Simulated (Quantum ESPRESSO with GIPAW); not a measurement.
# SnO2: NMR parameters from first principles

Wanted: NMR shieldings for each site of SnO2.

Main program and level: Quantum ESPRESSO with GIPAW 8.0dev (patched build); DFT, PBEsol, plane-wave PAW (pslibrary 1.0.0 recipes), scalar-relativistic, GIPAW; a patched development version of the program.

### Step 1. Starting point

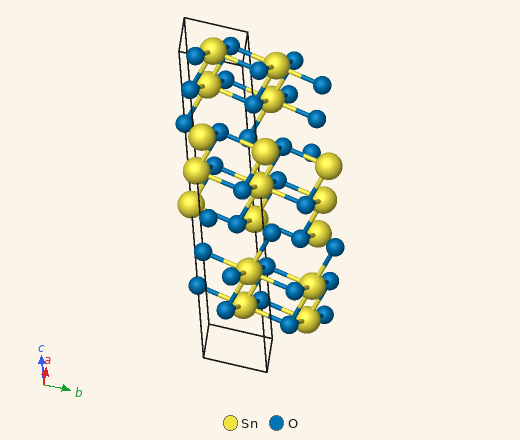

The starting structure, seen from a free direction (tin yellow, oxygen blue). 2×2×1 cells are drawn. This picture shows the conventional cell, with its axes. Bonds to atoms that aren't drawn are left out. Some periodic images of atoms are drawn too.

Coordinates:

```cif
data_structure
_symmetry_space_group_name_H-M 'P 1'
_symmetry_Int_Tables_number 1
_cell_length_a 5.1510
_cell_length_b 5.1510
_cell_length_c 5.1510
_cell_angle_alpha 36.594
_cell_angle_beta 36.594
_cell_angle_gamma 36.594
_cell_volume 43.49
loop_
_atom_site_label
_atom_site_type_symbol
_atom_site_fract_x
_atom_site_fract_y
_atom_site_fract_z
_atom_site_occupancy
Sn1 Sn 0.50000 0.50000 0.50000 1
O2 O 0.76437 0.76437 0.76437 1
O3 O 0.23563 0.23563 0.23563 1
```

The cell is a computed entry of the Materials Project; it need not be the form that is stable at ambient conditions.

This structure had its atoms relaxed beforehand (DFT, PBEsol, plane-wave PAW (pslibrary 1.0.0 recipes), Quantum ESPRESSO with GIPAW), starting from the database entry, since shieldings follow bond lengths closely.

### Step 2. Self-consistent run

First the ground state. The response equations take the occupied wavefunctions as exact, so conv_thr is set much tighter than for an energy. No empty states are asked for: the response is solved without them. The mesh has a spacing of 0.18 Å⁻¹ at most. The PAW files were made with ld1.x from the pslibrary 1.0.0 recipes, with GIPAW reconstruction switched on.

The input, run_scf.py:

```python
from ase import Atoms
from ase.calculators.espresso import Espresso, EspressoProfile

atoms = Atoms(
    ['Sn', 'O', 'O'],
    cell=[
        [1.61709308, 0.93362912, 4.80059258],
        [-1.61709308, 0.93362912, 4.80059258],
        [0.00000000, -1.86725824, 4.80059258],
    ],
    scaled_positions=[
        [0.50000000, 0.50000000, 0.50000000],
        [0.76437068, 0.76437068, 0.76437068],
        [0.23562932, 0.23562932, 0.23562932],
    ],
    pbc=True,
)
atoms.calc = Espresso(
    profile=EspressoProfile(command='mpirun -np 4 pw.x -nk 4', pseudo_dir='./'),
    pseudopotentials={
        'Sn': 'Sn.pbesol-dn-kjpaw_psl.1.0.0-gipaw.UPF',
        'O': 'O.pbesol-n-kjpaw_psl.1.0.0-gipaw.UPF',
    },
    input_data={
        'control': {'calculation': 'scf', 'prefix': 'x', 'outdir': './tmp/'},
        'system': {'ecutwfc': 55, 'ecutrho': 330, 'nbnd': 13},
        'electrons': {'conv_thr': 1.0e-10, 'mixing_beta': 0.7, 'electron_maxstep': 100},
    },
    kpts=(13, 13, 13),
    koffset=(0, 0, 0),
)
print('energy', atoms.get_potential_energy(), 'eV')
```

ASE writes espresso.pwi from it and starts pw.x, whose log goes to espresso.pwo.

The input, espresso.pwi:

```
&CONTROL
   calculation      = 'scf'
   outdir           = './tmp/'
   prefix           = 'x'
   pseudo_dir       = './'
/
&SYSTEM
   nbnd             = 13
   ecutwfc          = 55
   ecutrho          = 330
   ntyp             = 2
   nat              = 3
   ibrav            = 0
/
&ELECTRONS
   electron_maxstep = 100
   conv_thr         = 1e-10
   mixing_beta      = 0.7
/
&IONS
/
&CELL
/
&FCP
/
&RISM
/
ATOMIC_SPECIES
Sn 118.71 Sn.pbesol-dn-kjpaw_psl.1.0.0-gipaw.UPF
O 15.999 O.pbesol-n-kjpaw_psl.1.0.0-gipaw.UPF

K_POINTS automatic
13 13 13  0 0 0

CELL_PARAMETERS angstrom
1.61709308000000 0.93362912000000 4.80059258000000
-1.61709308000000 0.93362912000000 4.80059258000000
0.00000000000000 -1.86725824000000 4.80059258000000

ATOMIC_POSITIONS angstrom
Sn 0.0000000000 0.0000000000 7.2008888700  
O 0.0000000000 -0.0000000000 11.0082966443  
O 0.0000000000 0.0000000000 3.3934810957
```

Command:

```console
$ python run_scf.py
```

Output:

```text
Warning: card &CELL ignored
Warning: card &FCP ignored
Warning: card &RISM ignored

     using ibrav=0 with symmetry is DISCOURAGED, use correct ibrav instead

     bravais-lattice index     =            0
     lattice parameter (alat)  =       9.7339  a.u.
     unit-cell volume          =     293.4622 (a.u.)^3
     number of atoms/cell      =            3
     number of atomic types    =            2
     number of electrons       =        26.00
     number of Kohn-Sham states=           13
     kinetic-energy cutoff     =      55.0000  Ry
     charge density cutoff     =     330.0000  Ry
     scf convergence threshold =      1.0E-10
     mixing beta               =       0.7000
     number of iterations used =            8  plain     mixing
     Exchange-correlation= SLA-PW-PSX-PSC
                           (   1   4  10   8   0   0   0)
[...]
Sn               14.00   118.71000     Sn( 1.00)
     O                 6.00    15.99900     O ( 1.00)

     12 Sym. Ops., with inversion, found
[...]
number of k points=   231

     Number of k-points >= 100: set verbosity='high' to print them.

     Dense  grid:    29783 G-vectors     FFT dimensions: (  60,  60,  60)

     Smooth grid:    16147 G-vectors     FFT dimensions: (  45,  45,  45)

     Check: negative core charge=   -0.000003

     Initial potential from superposition of free atoms

     starting charge      25.9987, renormalised to      26.0000
     Starting wfcs are   17 randomized atomic wfcs

     Self-consistent Calculation

     iteration #  1     ecut=    55.00 Ry     beta= 0.70
     Davidson diagonalization with overlap
     ethr =  1.00E-02,  avg # of iterations =  1.0

     total energy              =    -518.35078722 Ry
     estimated scf accuracy    <       0.86618125 Ry

     iteration #  2     ecut=    55.00 Ry     beta= 0.70
     Davidson diagonalization with overlap
     ethr =  3.33E-03,  avg # of iterations =  5.8

     total energy              =    -518.77103305 Ry
     estimated scf accuracy    <       0.98369838 Ry

     iteration #  3     ecut=    55.00 Ry     beta= 0.70
     Davidson diagonalization with overlap
     ethr =  3.33E-03,  avg # of iterations =  2.0

     total energy              =    -518.68065578 Ry
     estimated scf accuracy    <       0.25312296 Ry

[...]
total energy              =    -518.91202366 Ry
[...]
iteration # 32     ecut=    55.00 Ry     beta= 0.70
     Davidson diagonalization with overlap
     ethr =  1.04E-12,  avg # of iterations = 10.7

     total energy              =    -518.91202366 Ry
     estimated scf accuracy    <          6.5E-09 Ry

     iteration # 33     ecut=    55.00 Ry     beta= 0.70
     Davidson diagonalization with overlap
     ethr =  1.04E-12,  avg # of iterations =  9.0

     End of self-consistent calculation
     [one-electron energies left out]

!    total energy              =    -518.91202366 Ry
     total all-electron energy =    -12649.297818 Ry
     estimated scf accuracy    <          3.3E-11 Ry

     The total energy is the sum of the following terms:
     one-electron contribution =    -103.28079917 Ry
     hartree contribution      =      70.63370620 Ry
     xc contribution           =     -62.49313330 Ry
     ewald contribution        =    -129.46469219 Ry
     one-center paw contrib.   =    -294.30710520 Ry

     convergence has been achieved in  33 iterations
[...]
JOB DONE.
```

Run time: 3.4 min. Hardware: 4 MPI ranks of Arm Neoverse V1, shared host; peak memory 0.53 GiB.

It converged in 33 cycles to an estimated accuracy of 3e-11 Ry, on 231 irreducible k-points.

### Step 3. GIPAW: job nmr

A uniform field breaks periodicity, so gipaw.x applies it as a wave of small q and takes the limit. It solves for the first-order states, builds the induced current and gets the field at each nucleus by Biot–Savart; the PAW spheres add what the smooth waves miss near the nuclei. pawproj makes the reconstruction use the PAW data sets' own projectors.

The input, nmr.in:

```
&inputgipaw
  job = 'nmr'
  prefix = 'x'
  tmp_dir = './tmp/'
  restart_mode = 'from_scratch'
  verbosity = 'low'
  q_gipaw = 0.01
  spline_ps = .true.
  conv_threshold = 1.0d-11
  use_nmr_macroscopic_shape = .false.
  pawproj(1) = .true.
  pawproj(2) = .true.
/
```

Command:

```console
$ mpirun -np 4 gipaw.x -in nmr.in > nmr.out
```

Output:

```text
[banner, memory and clock lines left out]
[a note of our patched build left out]

     Parallelizing q-star over 1 images

     IMPORTANT: XC functional enforced from input :
     Exchange-correlation= PBESOL
                           (   1   4  10   8   0   0   0)
     Any further DFT definition will be discarded
     Please, verify this is what you really want

     Check: negative core charge=   -0.000003
[...]
WARNING: some symmetry operations do not permute x, y and z, so the susceptibility and the shape term are
     wrong: all shieldings move alike (in wurtzite BN nosym gave 13 and 6 ppm more at 3 and 6 points an axis).
     Run pw.x with nosym, and raise the mesh until the susceptibility stays

     alpha_pv=     41.1387 eV

     spline_ps is .false., expect some extrapolation errors

     q-space interpolation up to    66.00 Rydberg

     GIPAW job: nmr
     NMR macroscopic correction: no
[...]
Computing the magnetic susceptibility     isolve=0    ethr=  0.1000E-10
     Starting from scratch
     k-point #    1 of   231      pool #  1    cpu time:       0.9
[...]
End of magnetic susceptibility calculation

     f-sum rule (1st term):
           -22.3310         -0.0000          0.0000
            -0.0000        -22.3310         -0.0000
            -0.0000         -0.0000        -22.2927

     f-sum rule (2nd term):
            -0.3137          0.0000         -0.0000
             0.0000         -0.3137          0.0000
             0.0000         -0.0000         -0.3521

     f-sum rule (should be   -22.6432):
           -22.6447         -0.0000          0.0000
            -0.0000        -22.6447         -0.0000
            -0.0000         -0.0000        -22.6448

[... susceptibilities left out ...]
     Contributions to the NMR chemical shifts: -------------------------------

     Macroscopic shape contribution in ppm:                    0.00
             0.0000          0.0000          0.0000
             0.0000          0.0000          0.0000
             0.0000          0.0000          0.0000

     Core contribution in ppm:

     Atom  1  Sn  pos: (  0.000000  0.000000  1.397971)  core sigma:        5052.50
     Atom  2  O   pos: (  0.000000 -0.000000  2.137137)  core sigma:         270.50
     Atom  3  O   pos: (  0.000000  0.000000  0.658806)  core sigma:         270.50

     Bare contribution in ppm:

     Atom  1  Sn  pos: (  0.000000  0.000000  1.397971)  bare sigma:          90.02
[...]
Atom  2  O   pos: (  0.000000 -0.000000  2.137137)  bare sigma:         -13.60
[...]
Atom  3  O   pos: (  0.000000  0.000000  0.658806)  bare sigma:         -13.60
[...]
Diamagnetic contribution in ppm:

     Atom  1  Sn  pos: (  0.000000  0.000000  1.397971)  dia sigma:         104.19
[...]
Atom  2  O   pos: (  0.000000 -0.000000  2.137137)  dia sigma:          16.96
[...]
Atom  3  O   pos: (  0.000000  0.000000  0.658806)  dia sigma:          16.96
[...]
Paramagnetic contribution in ppm:

     Atom  1  Sn  pos: (  0.000000  0.000000  1.397971)  para sigma:        -239.56
[...]
Atom  2  O   pos: (  0.000000 -0.000000  2.137137)  para sigma:         -65.45
[...]
Atom  3  O   pos: (  0.000000  0.000000  0.658806)  para sigma:         -65.45
[...]
Paramagnetic US occ-occ contribution in ppm:

     Atom  1  Sn  pos: (  0.000000  0.000000  1.397971)  para_oo sigma:          -8.08
[...]
Atom  2  O   pos: (  0.000000 -0.000000  2.137137)  para_oo sigma:          -0.84
[...]
Atom  3  O   pos: (  0.000000  0.000000  0.658806)  para_oo sigma:          -0.84
[...]
Paramagnetic US L_R Q_R contribution in ppm:

     Atom  1  Sn  pos: (  0.000000  0.000000  1.397971)  para_lq sigma:       -2165.87
[...]
Atom  2  O   pos: (  0.000000 -0.000000  2.137137)  para_lq sigma:        -239.08
[...]
Atom  3  O   pos: (  0.000000  0.000000  0.658806)  para_lq sigma:        -239.08
[...]
Total NMR chemical shifts in ppm: ---------------------------------------
     (adopting the Simpson convention for anisotropy and asymmetry)-----------

     Atom  1  Sn  pos: (  0.000000  0.000000  1.397971)  Total sigma:        2833.20
          2851.7090          0.0000          0.0000
            -0.0000       2851.7090         -0.0000
            -0.0000         -0.0000       2796.1708

     Sn      1    anisotropy:    -55.54    eta:    0.0000
[...]
Atom  2  O   pos: (  0.000000 -0.000000  2.137137)  Total sigma:         -31.51
           -13.0986         -0.0000         -0.0000
             0.0000        -13.0986         -0.0000
             0.0000         -0.0000        -68.3423

     O       2    anisotropy:    -55.24    eta:    0.0000
[...]
Atom  3  O   pos: (  0.000000  0.000000  0.658806)  Total sigma:         -31.51
[... its tensor is left out ...]
```

Elapsed: 31 min, on 4 MPI ranks; peak memory 0.34 GiB; 2 h of CPU time.

The f-sum rule is met to 0.0016 of 22.6 (0.007 %). Converged shieldings require that this miss be small, but a small miss does not prove them. gipaw.x warns that with these symmetry operations the susceptibility and the shape term are unreliable; the other terms are not touched.

From the symmetric part of each tensor, with principal values σ11 ≤ σ22 ≤ σ33: σ_iso is their mean, the span is σ33 − σ11 and the skew 3(σ_iso − σ22)/span. (gipaw.x prints an anisotropy in another convention.)

```
site  atom no.  atoms in cell  σ_iso (ppm)  span (ppm)   skew
  Sn         1              1         2833          56  -1.00
   O         2              2        -31.5        55.2  -1.00
```

The macroscopic shape term is switched off. For a spherical sample the valence susceptibility of this run would add about 9 ppm to every site, a rough estimate, since the susceptibility converges slowly and lacks part of the PAW terms, above all in hexagonal and trigonal cells. Differences within the crystal don't depend on it, but shieldings of different compounds can't be compared to better than a few ppm without it.

An axis of order three or more runs through Sn and O, so two principal values coincide and the skew is ±1. In this run the largest span among the lighter atoms is that of O (site symmetry 3m), with principal values -68.3, -13.1 and -13.1 ppm.

17O also has a quadrupolar coupling here. It is not given: on PAW files the efg job of this gipaw.x leaves out the augmentation charge of neighbouring atoms and can miss by tens of per cent.

### Step 4. NMR parameters by site

Covalently bonded atoms count as neighbours within 1.18 times the sum of their radii. Otherwise a cation's neighbours lie within 1.2 times its shortest bond (1.3 for large cations, each anion's radius taken off where they differ), and an anion's are the cations that count it.

```
site  atom no.  atoms in cell  surroundings  bonds (Å)  σ_iso (ppm)
  Sn         1              1          SnO6      2.115         2833
   O         2              2  bound to Sn3      2.115        -31.5
```

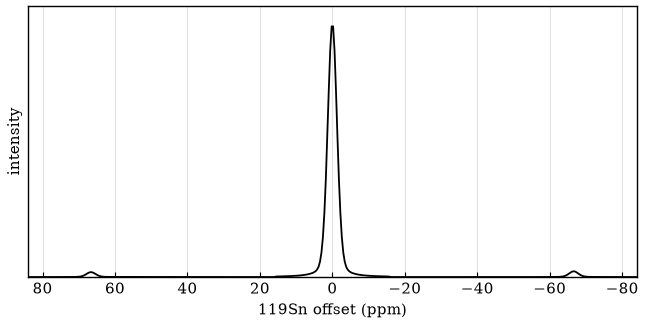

Simulated spectrum: 119Sn MAS at 10 kHz, 9.4 T (150.1 MHz), lines broadened by 3 ppm; the axis counts ppm from the isotropic position of Sn, as −Δσ; rigid lattice, with dipolar and J couplings left out. Lines over 1.5 % of the strongest (ppm: area): 67: 0.02, 0: 1.00, -67: 0.02. Spinning sidebands lie 66.6 ppm apart.

### Step 5. What the settings change

Each row names what was changed: the structure as given shows what the relaxation did.

Changes of σ_iso (ppm) against the run above (PBEsol, cutoffs 55 and 330 Ry, mesh 13×13×13, 2.3 h). Times are CPU times of pw.x and gipaw.x together, on 4 MPI ranks of Arm Neoverse V1, shared host; on a shared host they are rough.

```
               run  CPU time  f-sum miss    Sn      O
structure as given     2.3 h      0.0016  -4.1  -17.4
```

### Step 6. Results

```yaml
17o_shielding_without_shape_term: -31.5 ppm
119sn_shielding_without_shape_term: 2833 ppm
```

In words: 17O has one site (bound to Sn3), with isotropic shielding -31.5 ppm (shape term left out). A shift needs a reference, δ = σ_ref − σ, fixed on measured compounds; for 17O of this kind at this level too few were at hand, or they scattered too widely about a line, so none is given. A finer mesh and a higher cutoff were not carried through on these files. Spin-orbit coupling is missing, which matters for Sn and for the light atoms bound to such centres. The scalar-relativistic files are used with non-relativistic response operators, which weighs most on the heavy atoms' own shieldings. This build of gipaw.x prints that it is not audited and that its numbers are no references by themselves. It also reports spline_ps as false although the input sets it; why was not traced. pw.x warned of eigenvalues not converged in some cycles of 1 ground-state run, which then met the threshold.

[Banner, clock, file and message-heading lines were taken out of the pw.x and gipaw.x logs.]

[Logs are printed without paths, hosts, clocks, repeated set-up lines and the standing remarks that a program may print on its own settings, such as how far it seeks lower states.]

[Hosts, paths, dates, database ids (printed as entryN), source tags and the programs' standing remarks are cut or masked in the printed files.]

[Where no reference line passes its bar on scatter, no shift is given, so a measured shift of this compound may stand uncompared.]
